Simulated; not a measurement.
**Run report: HfB2, field-gradient calculation**

- system: HfB2 (P6/mmm, 3 atoms in the cell)
- method: DFT, PBEsol, PAW with the program's default frozen-core files, scalar-relativistic, no spin polarisation

The structure derives from an entry of the Crystallography Open Database. It belongs to a series of runs on one base structure; here: equal xx and yy strain of -2 %, PAW files.

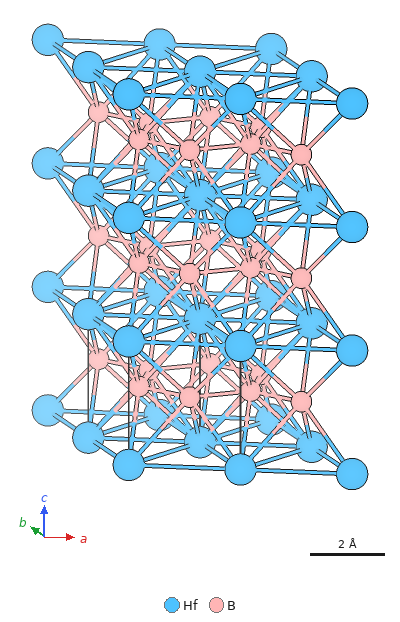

The structure as given in the input (ball-and-stick view of the cell of the calculation, repeated 2 × 2 × 3, seen slightly off an axis). Near neighbours in the crystal (not all of them lie inside the picture): Hf has 12 B at 2.49 Å and 6 Hf at 3.08 Å; B has 3 B at 1.78 Å and 6 Hf at 2.49 Å.

### The input
```yaml
crystal:
  lattice:
    - [3.0772000985, 0.0, 0.0]
    - [-1.5386000493, 2.6649334578, 0.0]
    - [0.0, 0.0, 3.48]
  atoms:
    - { symbol: Hf, position: [0.0, 0.0, 0.0] }
    - { symbol: B, position: [0.3333333333, 0.6666666667, 0.5] }
    - { symbol: B, position: [0.6666666667, 0.3333333333, 0.5] }
kpoints:
  mp_grid: { grid: [13, 13, 11] }
scf:
  occupations: { method: fermi_dirac, width: 0.05 }
hamiltonian:
  xc: pbesol
  pseudopotentials: { kind: paw }
output:
  forces: true
  stress: true
  eigenvalues: true
  efg: { contact_densities: true }
  write_density: true
  write_potential: true
  elf: true
  volumetric_format: npy
```

Hardware: 1 thread of Intel Xeon (Granite Rapids), 64 GiB of memory available, shared host.

Launch command:
```bash
dft run input.yaml --threads 1 --pin off --max-ram 6144MiB --backend cpu --events-out ev --progress --plain --runs-dir out
```

### What the program printed
```
Hf: output.efg is read without spin–orbit coupling, which moves field gradients at and beside such atoms by some per cent and up to a factor of two; PAW files take it under magnetization.noncollinear and magnetization.spin_orbit
Engine: dft, x86_64-unknown-linux-gnu
Pseudopotentials: kind: paw
Pseudopotential: Hf, paw, valence charge 26, recommended cutoff 420 eV (normal), Hf.paw
Pseudopotential: B, paw, valence charge 3, recommended cutoff 420 eV (normal), B.paw
Functional definition: PBEsol
  exchange = pbesol_x
  correlation = pbesol_c
Crystal: 3 atoms, lattice volume = 28.538 Å³
Basis set: ecut = 420 eV, 563 PW (Γ), exchange–correlation on 48×48×48 points (8 copies of the dense FFT grid, shifted against one another)
Bands: 20, of which v1, the nominal top of the filled ones, is band 16 counted from 1 (15 counted from 0)
Symmetry: 24 space group operations
Space group: P6/mmm (ITA 191), of the structure as read, at distance tolerance 3.1e-5 Å
k-points: 126 of 1859
Non-local potential: Hf, projectors of the file, l = 0: 3, l = 1: 2, l = 2: 2, l = 3: 3
Non-local potential: B, projectors of the file, l = 0: 2, l = 1: 2, l = 2: 1
PAW form: soft (Blöchl's): semilocal exchange-correlation on the pseudo side does not see the compensation charge
PAW frozen core: Hf, regenerated for the run's functional, and the local potential with it (the file was generated under x = pbe(κ = 0.804, μ = 0.2195149727645171), c = pbe(β = 0.06672455060314922))
PAW frozen core: B, regenerated for the run's functional, and the local potential with it (the file was generated under x = pbe(κ = 0.804, μ = 0.2195149727645171), c = pbe(β = 0.06672455060314922))
PAW one-centre angular grid: Hf, 590 points (default); XC on 64 Gauss nodes
PAW one-centre angular grid: B, 110 points (default); XC on 64 Gauss nodes
Initial density: superposition of atomic densities (neutral atoms: chi_scale 0, normalization atom), corrected by the library's trained network
Initial wavefunctions: pseudopotential atomic-orbital guess
Functional: x = pbesol(κ = 0.804, μ = 0.12345679012345678), c = pbesol(β = 0.046)
SCF iter   1: F=—  HF=-15906.581951 eV  |F-HF|=—  |Δ(HF+E_count)|=         —  Δρ=5.44e-3  dr2=1.35e-2  ethr=1.77e-3  ⟨swp⟩=4.5  Hψ=9976  notcnv=0
preconditioner: auto → none  [metal: Δε(μ)=0.084 eV  Ē_g=17.546 eV  σ=0.050 eV  W_gap=0.40  n_scr=8 (ndim 8)  ℏωp=38.1 eV  f_vac=0.000  D(μ)=0.16/eV (n_scr^D=0)  sad-step TF]
SCF iter   2: F=—  HF=-15906.578841 eV  |F-HF|=—  |Δ(HF+E_count)|=   3.11e-3  Δρ=3.11e-3  dr2=4.76e-3  ethr=4.23e-5  ⟨swp⟩=1.4  Hψ=3623  notcnv=0
SCF iter   3: F=—  HF=-15906.577992 eV  |F-HF|=—  |Δ(HF+E_count)|=   8.49e-4  Δρ=1.52e-3  dr2=1.05e-3  ethr=1.49e-5  ⟨swp⟩=2.5  Hψ=4598  notcnv=0
SCF iter   4: F=—  HF=-15906.577443 eV  |F-HF|=—  |Δ(HF+E_count)|=   5.50e-4  Δρ=1.73e-4  dr2=4.67e-6  ethr=3.27e-6  ⟨swp⟩=2.0  Hψ=4452  notcnv=0
SCF iter   5: F=—  HF=-15906.577462 eV  |F-HF|=—  |Δ(HF+E_count)|=   1.98e-5  Δρ=2.91e-5  dr2=2.08e-7  ethr=1.46e-8  ⟨swp⟩=2.0  Hψ=4530  notcnv=0
SCF iter   6: F=-15906.577463 eV  HF=-15906.577462 eV  |F-HF|=1.80e-9  |Δ(HF+E_count)|=   1.09e-8  Δρ=4.72e-6  dr2=1.65e-9  ethr=3.13e-10  ⟨swp⟩=8.0  Hψ=15740  notcnv=0
SCF 1 converged in 6 iterations: F = -15906.577463 eV  dr2 = 1.65e-9
  greatest PAW one-centre occupation: 0.998 electrons in one spin orbital (limit 2), on the Hf atom at site 0 (counted from 0), in its partial waves of l = 3
```

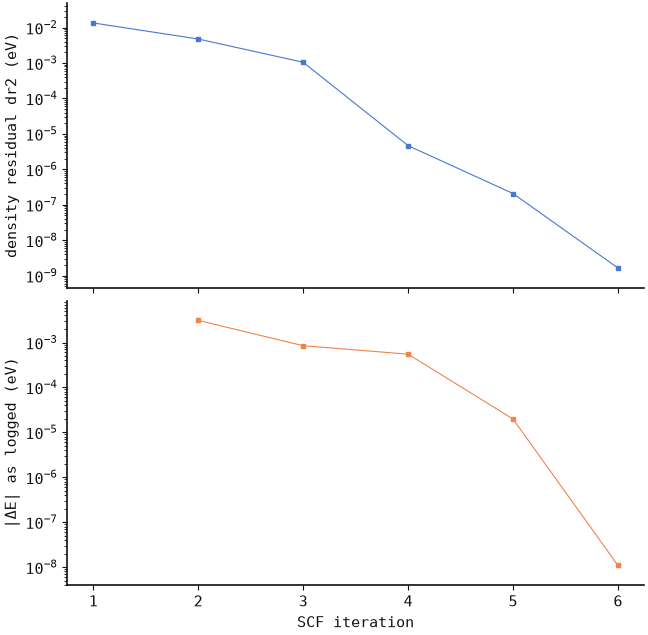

Convergence of the self-consistent field: density residual dr2 and size of the energy change against the SCF iteration. The residual falls at every step.

```
SCF converged after 6 iterations
Free energy (F): -15906.577463 eV
Harris-Foulkes:  -15906.577462 eV  (|F-HF|=1.80e-9)
Internal energy: -15906.576010 eV  (E = F + TS)
E sigma→0 (E₀):  -15906.576736 eV
Entropy (-TS):   -0.001453 eV (-0.484 meV/atom)
Fermi energy:    21.282868 eV
--- Per-component energies (eV) ---
  E_band       = 154.333214
  E_kinetic    = 530.215488
  E_local      = -5187.476483  (includes V_loc(G=0)·N_el)
  E_nonlocal   = -1215.587427
  E_hartree    = 2481.671216
  E_xc         = -365.897141
  E_vxc        = -347.835706  (∫ρ·V_xc dr)
  E_paw        = -6959.467076  (= ΣΔE_a)
  E_vpaw       = 1411.673487  (= ΣTr[D̂ρ^β])
  E_aug_tail   = -0.000007  (compensation charges beyond the density's cutoff)
  E_ewald      = -5191.315091
  E_core_change = 1.280513  (= ΣΔE_core)
  E_smearing   = -0.001453  (= −TS)
  E_closure    = -0.000000  (closes the sum)
  Σ components = -15906.577463   (vs F -15906.577463, Δ=0.00e0)
--- Forces (eV/Å), atoms counted from 1 ---
  atom   1  Hf     0.00000000    -0.00000000     0.00000000
  atom   2  B     -0.00000000     0.00000000    -0.00000000
  atom   3  B      0.00000000    -0.00000000     0.00000000
  max |Σ_I F_I| component: 1.11e-16 eV/Å
--- Stress (GPa, compression-positive) ---
       10.359479      -0.000000      -0.000000
       -0.000000      10.359479      -0.000000
       -0.000000      -0.000000      -0.257018
  P = ⅓ Tr σ = 6.8206 GPa (68.206 kbar)
--- PAW observables at the nuclei: V_zz in 10²¹ V/m², potentials from the cell's mean, atoms counted from 1 ---
  atom   1  Hf V_zz =   +11.706880   η = 0.0000   by run symmetry: allowed
            electrostatic potential = -14185.347551 V   contact ρ = 7519022.009231 e/Å³
  atom   2  B  V_zz =    +0.160419   η = 0.0000   by run symmetry: allowed
            electrostatic potential = -337.146227 V   contact ρ = 481.332583 e/Å³
  atom   3  B  V_zz =    +0.160419   η = 0.0000   by run symmetry: allowed
            electrostatic potential = -337.146227 V   contact ρ = 481.332583 e/Å³
--- Band table (eV; the first three rows and the last of 126) ---
  k-point 0: bands = ["-40.3979", "-9.3253", "-8.7354", "-8.7354", "7.2701", "9.6266", "9.6457", "9.6682", "9.6682", "9.6685", "9.6685", "9.7766", "17.9745", "18.3671", "18.3939", "18.3939", "25.4112", "25.4112", "25.8942", "25.8942"]
  k-point 1: bands = ["-40.3973", "-9.3494", "-8.7337", "-8.7337", "7.4064", "9.6253", "9.6456", "9.6666", "9.6666", "9.6700", "9.6700", "9.7766", "17.0044", "18.4799", "18.4799", "19.2907", "24.5284", "24.5284", "25.6150", "25.6150"]
  k-point 2: bands = ["-40.3957", "-9.4136", "-8.7293", "-8.7293", "7.7981", "9.6223", "9.6454", "9.6616", "9.6616", "9.6748", "9.6748", "9.7766", "15.8264", "18.7333", "18.7333", "20.3582", "23.4658", "23.4658", "24.8944", "24.8944"]
  k-point 125: bands = ["-40.3194", "-9.4040", "-9.3744", "-9.2693", "9.6318", "9.6407", "9.6574", "9.6634", "9.6640", "9.6809", "9.7453", "11.6742", "12.4560", "15.5716", "18.0561", "18.0575", "25.6735", "27.0959", "28.0865", "28.1198"]
```

### File rho_z.tsv
```
# z_ang	rho[e/angstrom^3]
# format = dft-planar-average/11
# lattice	3.077200098	0.000000000	0.000000000
# lattice	-1.538600049	2.664933458	0.000000000
# lattice	0.000000000	0.000000000	3.480000000
# sites	3
# site	72	0.000000000	0.000000000	0.000000000
# site	5	-0.000000000	1.776622305	1.740000000
# site	5	1.538600049	0.888311153	1.740000000
0.000000	3.334927e0
0.145000	3.065915e0
0.290000	2.392454e0
0.435000	1.613445e0
0.580000	9.882779e-1
0.725000	6.137819e-1
0.870000	4.504521e-1
1.015000	4.154717e-1
1.160000	4.418466e-1
1.305000	4.856704e-1
1.450000	5.193785e-1
1.595000	5.336209e-1
1.740000	5.360650e-1
1.885000	5.336209e-1
2.030000	5.193785e-1
2.175000	4.856704e-1
2.320000	4.418466e-1
2.465000	4.154717e-1
2.610000	4.504521e-1
2.755000	6.137819e-1
2.900000	9.882779e-1
3.045000	1.613445e0
3.190000	2.392454e0
3.335000	3.065915e0
```

### File v_z.tsv
```
# z_ang	v_es[eV]	v_tot[eV]
# format = dft-planar-average/11
# xc	pbesol
# density_cutoff_ev	1680
# datasets	Hf=:simpson_from_first_knot:soft:shift=-916684	B=:simpson_from_first_knot:soft:shift=-132863
# lattice	3.077200098	0.000000000	0.000000000
# lattice	-1.538600049	2.664933458	0.000000000
# lattice	0.000000000	0.000000000	3.480000000
# sites	3
# site	72	0.000000000	0.000000000	0.000000000
# site	5	-0.000000000	1.776622305	1.740000000
# site	5	1.538600049	0.888311153	1.740000000
0.000000	6.470863e0	-8.889358e0
0.145000	6.743811e0	-8.359877e0
0.290000	7.620974e0	-6.817706e0
0.435000	9.190332e0	-4.414437e0
0.580000	1.139982e1	-1.455532e0
0.725000	1.376739e1	1.471426e0
0.870000	1.557926e1	3.598138e0
1.015000	1.613054e1	4.165236e0
1.160000	1.470429e1	2.489312e0
1.305000	1.149363e1	-1.080264e0
1.450000	7.798258e0	-5.141464e0
1.595000	5.037788e0	-8.218726e0
1.740000	4.036749e0	-9.343613e0
1.885000	5.037788e0	-8.218726e0
2.030000	7.798258e0	-5.141464e0
2.175000	1.149363e1	-1.080264e0
2.320000	1.470429e1	2.489312e0
2.465000	1.613054e1	4.165236e0
2.610000	1.557926e1	3.598138e0
2.755000	1.376739e1	1.471426e0
2.900000	1.139982e1	-1.455532e0
3.045000	9.190332e0	-4.414437e0
3.190000	7.620974e0	-6.817706e0
3.335000	6.743811e0	-8.359877e0
```

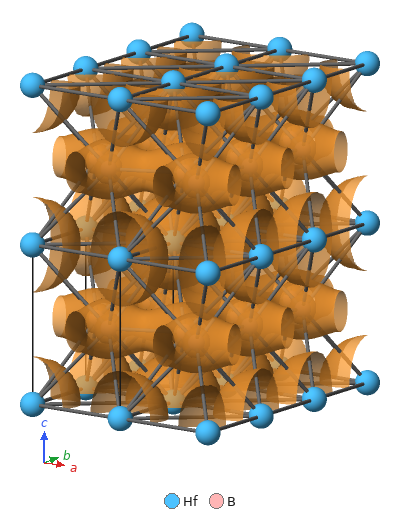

Isosurface of the valence electron density at 0.6 e/Å³ (orange), seen slightly off an axis. Sticks mark near contacts. The outline is the cell set on symmetry axes. At this value the density is joined into sheets; it holds about 80 % of the electrons treated as valence (semicore included). It is pinched off along the Hf–B (2.49 Å) and Hf–Hf (3.08 Å) contacts. On the grid the lowest density along these lines, outside the cores, is 0.78 e/Å³ (B–B, 1.78 Å), 0.34 e/Å³ (Hf–B, 2.49 Å) and 0.22 e/Å³ (Hf–Hf, 3.08 Å). Core electrons are frozen (PAW), so the fields are smoothed inside the atomic spheres.

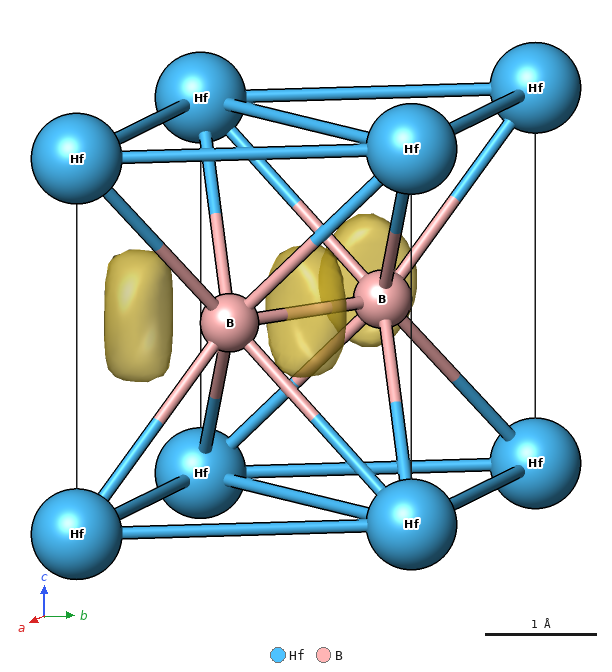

Isosurface of the ELF at 0.75 (yellow), seen slightly off an axis. Core shells and regions of very low density are left out. Sticks mark near contacts. The outline is the cell set on symmetry axes. The ELF exceeds this value in three regions between bonded B–B atoms (shared pairs), counted in one cell of 3 atoms. Along the contacts the grid gives the following. B–B (1.78 Å): the ELF peaks at about 0.85 between the atoms (a covalent bond). Hf–B (2.49 Å): the ELF is about 0.15 at the midpoint (a polar contact without a shared pair, in a metal).

### Key numbers

- outcome: converged
- space group (tolerance 0.01 Å): P6/mmm (191)
- electrons treated: 32
- free energy: −15906.5775 eV
- Fermi energy: 21.283 eV
- pressure: 6.82 GPa
- field gradient V_zz (10²¹ V/m²): Hf 11.71, B 0.16, B 0.16
- largest force (length of the vector): under 0.001 eV/Å
- wall time: 3.6 s
- peak memory: 0.46 GiB

### Notes

The program warns: the field gradients leave out spin–orbit coupling. Spin–orbit coupling is left out, which matters for Hf.
